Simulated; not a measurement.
Run report: MgAl16In7N24, single-point calculation (part 1 of 2)

The run: single-point calculation of MgAl16In7N24 (defect cell, 48 atoms in the cell). Method and program: DFT PBE, scalar-relativistic, plane waves, PAW, spin-polarised.

The structure derives from a Materials Project entry.

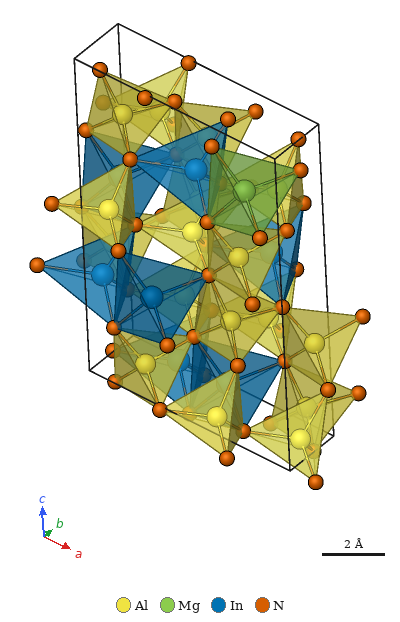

*The structure (polyhedral view of the cell of the calculation, seen slightly off an axis; polyhedra are completed across the faces of the cell). An atom can appear more than once, as a periodic image.*

## Input
```yaml
crystal:
  lattice:
    - [4.880019, 2.805515, 5.199462]
    - [4.880019, -2.805515, -5.199462]
    - [-4.880019, 8.416545, -5.199462]
  atoms:
    - { symbol: Al, position: [0.7500587588, 0.1747557671, 0.5849688713] }
    - { symbol: Al, position: [0.5029810257, 0.6781570119, 0.8341239226] }
    - { symbol: Al, position: [0.2475163391, 0.1745964032, 0.0808843939] }
    - { symbol: Al, position: [-7.90253e-05, 0.6759372232, 0.333283152] }
    - { symbol: Al, position: [0.1554672102, 0.3306475338, 0.8341112989] }
    - { symbol: Al, position: [0.409679245, 0.8344010569, 0.5849515409] }
    - { symbol: Al, position: [0.6568673374, 0.3328324736, 0.3332859315] }
    - { symbol: Al, position: [0.905772151, 0.8328870388, 0.0808653131] }
    - { symbol: Al, position: [0.8686221123, 0.5859293051, 0.795944769] }
    - { symbol: Al, position: [0.1192459862, 0.0827567154, 0.5452866659] }
    - { symbol: Al, position: [0.3688366011, 0.5819490367, 0.2948551881] }
    - { symbol: Al, position: [0.6210974245, 0.0793972064, 0.0429984433] }
    - { symbol: Al, position: [0.2095133412, 0.9268090122, 0.795929372] }
    - { symbol: Al, position: [0.4620517686, 0.4255047401, 0.5452717671] }
    - { symbol: Al, position: [0.7124478051, 0.9255163752, 0.2948647672] }
    - { symbol: Al, position: [0.9631716314, 0.4214228207, 0.0429818634] }
    - { symbol: Mg, position: [0.8340674883, 0.0085210407, 0.8430692489] }
    - { symbol: In, position: [0.084293426, 0.5080405276, 0.5928604338] }
    - { symbol: In, position: [0.3353574162, 0.006367758, 0.3422202268] }
    - { symbol: In, position: [0.584639277, 0.5057090819, 0.0908460977] }
    - { symbol: In, position: [0.5354815709, 0.251647474, 0.7875986811] }
    - { symbol: In, position: [0.0321169202, 0.2560624862, 0.2886776259] }
    - { symbol: In, position: [0.7822462215, 0.7620366621, 0.5447782313] }
    - { symbol: In, position: [0.2818181683, 0.7561187308, 0.038439823] }
    - { symbol: "N", position: [0.3493975921, 0.0067903455, 0.9852185412], spin: 0.01 }
    - { symbol: "N", position: [0.8479882488, 0.0075831448, 0.4846248482] }
    - { symbol: "N", position: [0.5969043617, 0.5052030168, 0.7347508665], spin: 0.01 }
    - { symbol: "N", position: [0.0970851, 0.5064022209, 0.2344087957], spin: 0.01 }
    - { symbol: "N", position: [0.9779319424, 0.6353589555, 0.9852167213] }
    - { symbol: "N", position: [0.2290971397, 0.1373602555, 0.7347622235], spin: 0.01 }
    - { symbol: "N", position: [0.476518461, 0.6361304068, 0.4846161975] }
    - { symbol: "N", position: [0.727526206, 0.1368142521, 0.234398618], spin: 0.01 }
    - { symbol: "N", position: [0.9534071734, 0.387946327, 0.7117138188], spin: 0.01 }
    - { symbol: "N", position: [0.706823672, 0.8876487583, 0.9584180099], spin: 0.02 }
    - { symbol: "N", position: [0.4531362047, 0.3859059021, 0.2106398205] }
    - { symbol: "N", position: [0.2041044561, 0.8865729894, 0.4615320017] }
    - { symbol: "N", position: [0.0703464429, 0.2511021756, 0.9584343081], spin: 0.02 }
    - { symbol: "N", position: [0.3232541828, 0.7577746225, 0.7117019174], spin: 0.01 }
    - { symbol: "N", position: [0.5744702615, 0.2568962207, 0.4615251207] }
    - { symbol: "N", position: [0.8242305362, 0.7569895807, 0.2106116225] }
    - { symbol: "N", position: [0.7019260001, 0.2961374214, 0.9985002311], spin: 0.01 }
    - { symbol: "N", position: [0.2011367913, 0.2972199219, 0.4988496252], spin: 0.01 }
    - { symbol: "N", position: [0.9503154158, 0.8019721167, 0.7527794142], spin: 0.06 }
    - { symbol: "N", position: [0.4518969057, 0.7964191804, 0.2487925175] }
    - { symbol: "N", position: [0.6307254115, 0.0428030149, 0.6740667354], spin: 0.01 }
    - { symbol: "N", position: [0.3746617342, 0.5464014384, 0.9215498317], spin: 0.01 }
    - { symbol: "N", position: [0.1259255512, 0.0460706949, 0.1725016058] }
    - { symbol: "N", position: [0.8736878361, 0.5488151325, 0.4230093952], spin: 0.02 }
magnetization:
  spin_polarized: true
basis:
  ecutwfc: 420
  fft_grid_basis: typed
kpoints:
  mp_grid: { grid: [2, 2, 2] }
hamiltonian:
  xc: pbe
  pseudopotentials: { kind: paw }
scf:
  occupations: { method: gaussian, width: 0.05 }
  n_extra_bands: 18
output:
  forces: true
  stress: false
  eigenvalues: true
  bader: false
  write_density: false
  volumetric_format: npy
  populations: true
  band_densities:
    - { e_range: [-0.25, 0.25] }
    - { e_range: [-1.2, 0.0] }
    - { e_range: [0.0, 1.2] }
  dos:
    e_range: [-30, 8]
    de: 0.02
    method: { smearing: { sigma: 0.03, scheme: gaussian } }
    projected: { site_lists: { Al: [Al], In: [In], Mg: [Mg], "N": ["N"] } }
checkpoint:
  read: start.run
  write: ck
  compress: false
  write_wavefunctions: false
  write_every: 100000
```

Machine: 4 threads of Intel Xeon (Granite Rapids), 32 GiB of memory available, shared host.

Launched with:
```bash
dft run input.yaml --threads 4 --pin off --max-ram 10240MiB --backend cpu --events-out ev --progress --plain --runs-dir out
```

## The program's output
```
Warning: the band count 153 (scf.n_extra_bands) hosts the net moment |M| = 0.2300 μB (N_el = 269) but caps the reachable moment at 2·n_bands − N_el = 37.0000 μB, below the 183 bands that the automatic rule leaves for it — a moment growing past the seed, or the majority channel's smearing tail, pins there with fewer empty majority states than that count leaves; raise or omit scf.n_extra_bands unless the cap is intended
Warning: checkpoint.read: spin seed differs: saved 8d702026a1aa…, current f6b5262fe09d…; the loaded state replaces the seed-built initial guess (but the starting_ns of a DFT+U solve that opens without the state's occupation matrices), so the run may converge into the producing seed's basin, or, where the symmetry group that follows from this deck's starting moments and starting_ns does not hold the saved magnetisation, lose that magnetisation at its first build. Where atoms have moved since the state was saved, this difference can also decide whether moments are moved with them. A self-consistent run of this deck without the state starts from its starting moments and, under a DFT+U term, its starting_ns
scf.n_extra_bands = 18 over 135 filled bands (N_el = 269.0): the run solves 153 bands
Engine: dft, x86_64-unknown-linux-gnu
Pseudopotentials: kind: paw
Pseudopotential: Al, paw, valence charge 3, recommended cutoff 420 eV (normal), Al.paw
Pseudopotential: Mg, paw, valence charge 10, recommended cutoff 420 eV (normal), Mg.paw
Pseudopotential: In, paw, valence charge 13, recommended cutoff 420 eV (normal), In.paw
Pseudopotential: N, paw, valence charge 5, recommended cutoff 420 eV (normal), N.paw
Functional definition: PBE
  parameter kappa = 0.804
  parameter beta = 0.06672455060314922
  exchange = pbe_x(kappa = kappa, mu = beta*pi^2/3)
  correlation = pbe_c(beta = beta)
Crystal: 48 atoms, lattice volume = 569.485 Å³
Basis set: ecut = 420 eV, 11113 PW (Γ), exchange–correlation on 108×108×150 points (8 copies of the dense FFT grid, shifted against one another)
Bands: 153, of which v1, the nominal top of the filled ones, is band 135 counted from 1 (134 counted from 0)
Symmetry: 1 space group operations
Space group: P1 (ITA 1), of the structure as read, at distance tolerance 8.3e-5 Å
Magnetic group: BNS 1.1 (UNI 1), of the structure as read, at distance tolerance 8.3e-5 Å
k-points: 8
Non-local potential: Al, projectors of the file, l = 0: 2, l = 1: 2, l = 2: 1
Non-local potential: Mg, projectors of the file, l = 0: 3, l = 1: 2, l = 2: 1
Non-local potential: In, projectors of the file, l = 0: 2, l = 1: 2, l = 2: 2, l = 3: 2
Non-local potential: N, projectors of the file, l = 0: 2, l = 1: 2, l = 2: 1
PAW form: soft (Blöchl's): semilocal exchange-correlation on the pseudo side does not see the compensation charge
PAW one-centre angular grid: Al, 110 points (default); XC on 64 Gauss nodes
PAW one-centre angular grid: Mg, 110 points (default); XC on 64 Gauss nodes
PAW one-centre angular grid: In, 590 points (default); XC on 64 Gauss nodes
PAW one-centre angular grid: N, 110 points (default); XC on 64 Gauss nodes
Initial density: read from a saved state, or passed on in memory by an earlier SCF of this step, an earlier step, the calling program or the single point that the run made first
Stability of the state it starts from, as read at its close in the collinear treatment: not read negative (Ritz values of 1 − χ₀K, real part plus size of imaginary part, from 0.34 to 0.46, by its mixing steps under no symmetry); its run was given moments
Starting moments: Σ|m| = 0.23 μB on 15 of 48 sites; this step starts from the density that it was given
Initial wavefunctions: pseudopotential atomic-orbital guess
Functional: x = pbe(κ = 0.804, μ = 0.2195149727645171), c = pbe(β = 0.06672455060314922)
iter 1 solved again at ethr=2.35e-8 eV; its pass at ethr=3.10e-3 eV (dr2=6.31e-5 eV) is discarded
SCF iter   1: F=—  HF=-58966.291617 eV  |F-HF|=—  |Δ(HF+E_count)|=         —  Δρ=3.08e-7 (↑3.08e-7 ↓3.03e-7)  dr2=2.73e-9  dr2_m=2.36e-10  M=0.334 μB ∫|m|=0.365 μB  β_m=0.30  ethr=2.35e-8  ⟨swp⟩=3.8  Hψ=18277  notcnv=0
eigensolver tolerance schedule: the retry pair's looser diagonalisation over-reported the residual by 23129.42 of it (diagonalisation noise at 0.21 of the residual, at the tolerance the schedule requests for it); recorded, not acted on — ethr = c·dr2/N_el stays at c = 1.0e-1
preconditioner: auto → Kerker (q_TF=auto, 2.408 Å⁻¹)  [metal: Δε(μ)=0.005 eV  Ē_g=12.331 eV  σ=0.050 eV  W_gap=0.06  n_scr=132 (ndim 8)  ℏωp=25.1 eV  f_vac=0.000  D(μ)=15.67/eV (n_scr^D=104)]
spin=Collinear: Kerker preconditioning applied to the charge; magnetization (m = ρ↑ − ρ↓) channel mixes plain (no charge-response kernel on spin).
SCF iter   2: F=-58966.291617 eV  HF=-58966.291617 eV  |F-HF|=9.17e-10  |Δ(HF+E_count)|=   4.82e-8  Δρ=2.29e-7 (↑2.29e-7 ↓1.97e-7)  dr2=1.23e-9  dr2_m=1.57e-10  M=0.334 μB ∫|m|=0.365 μB  ethr=1.01e-12  ⟨swp⟩=8.2  Hψ=11313  notcnv=0
SCF 1 converged in 2 iterations: F = -58966.291617 eV  dr2 = 1.23e-9
  greatest PAW one-centre occupation: 1.000 electrons in one spin orbital (limit 2), on the Mg atom at site 16 (counted from 0), in its partial waves of l = 0
SCF converged after 2 iterations
Magnetization: 0.3344 μB (134.6672 up, 134.3328 down)
Absolute magnetization: 0.3651 μB (∫|ρ↑−ρ↓|, with the PAW one-centre terms)
Spin contamination: 0.0114 ħ² per cell (⟨S²⟩ above its minimum at these occupations)
Per-site moments (μB) at R_I (Å): [(8.023436679189465e-5, 0.7754568553227296), (0.00014455762915255258, 0.7725463254611671), (0.00015823262414473222, 0.7730871185377162), (0.00012113974825908292, 0.7796815103038526), (0.00014436339741749667, 0.7725362939940752), (8.018176670469502e-5, 0.77539982680823), (0.00012100951722090881, 0.7796593962890894), (0.0001581789538579938, 0.773139119361329), (-1.8603705999915316e-5, 0.7761461632446974), (1.5788182708185616e-5, 0.778690117148059), (5.77313692722559e-5, 0.779754619257613), (0.00014078629292668693, 0.7782113883111029), (-1.8497866299344173e-5, 0.7761153729510759), (1.566566491472139e-5, 0.7786848941892142), (5.7512432287245016e-5, 0.7797364319358295), (0.00014060914280969068, 0.7781858781293512), (0.0018524122720947626, 0.8706331431707028), (0.0005710440213293662, 0.889766760412971), (0.00015124443038896725, 0.8917160971325322), (0.0005616512679476669, 0.8940840469028055), (0.0005722688335189449, 0.8939411374494909), (0.0003113947232999637, 0.8915189315495683), (0.0012472314964430775, 0.8871249807163917), (0.000296563071177989, 0.8910807300204349), (0.005003210132806463, 0.7801307344042908), (0.003708209279802535, 0.7789187212550168), (0.005992933456504978, 0.7786848941892142), (0.005839988309476459, 0.7804569468287573), (0.004993382187559676, 0.7800478026611901), (0.0059847902915813106, 0.778690117148059), (0.003724648505875108, 0.7789879563957862), (0.005836122521550222, 0.7804868147210838), (0.011474547141436961, 0.7809371390358513), (0.0223150221961336, 0.7725463254611671), (0.004471535825200733, 0.780193502959892), (0.00282337528740373, 0.7796815103038526), (0.02227969521278219, 0.7725362939940752), (0.011517425122090186, 0.7809562886911768), (0.0028173905199746422, 0.7796593962890894), (0.004468060522439804, 0.7801432818624159), (0.010051101651358767, 0.7808920621741804), (0.005928107360351585, 0.7805682848037828), (0.060601271974356656, 0.7761153729510759), (0.003232208505057709, 0.7805372327071879), (0.014873374060263471, 0.77539982680823), (0.007630016343362752, 0.785073011255568), (0.004287943859728278, 0.7826375201255059), (0.017509973645626193, 0.7816280048970408)]
Free energy (F): -58966.291617 eV
Harris-Foulkes:  -58966.291617 eV  (|F-HF|=9.17e-10)
Internal energy: -58966.272025 eV  (E = F + TS)
E sigma→0 (E₀):  -58966.281821 eV
Entropy (-TS):   -0.019592 eV (-0.408 meV/atom)
Fermi energy:    7.845731 eV
--- Per-component energies (eV) ---
  E_band       = -113.922191
  E_kinetic    = 5367.290731
  E_local      = -15263.034307  (includes V_loc(G=0)·N_el)
  E_nonlocal   = 3933.138776
  E_hartree    = 5808.599073
  E_xc         = -3638.469398
  E_vxc        = -3062.614914  (∫ρ·V_xc dr)
  E_paw        = -39936.661115  (= ΣΔE_a)
  E_vpaw       = -2705.903393  (= ΣTr[D̂ρ^β])
  E_aug_tail   = 0.002460  (compensation charges beyond the density's cutoff)
  E_ewald      = -15237.138245
  E_smearing   = -0.019592  (= −TS)
  E_closure    = 0.000000  (closes the sum)
  Σ components = -58966.291617   (vs F -58966.291617, Δ=0.00e0)
```

The run behind this (48 atoms in its input, 2 SCF iterations) needed 16 s of wall time on 4 threads of Intel Xeon 6975P-C (Granite Rapids). The machine was shared, and the program was a development build.
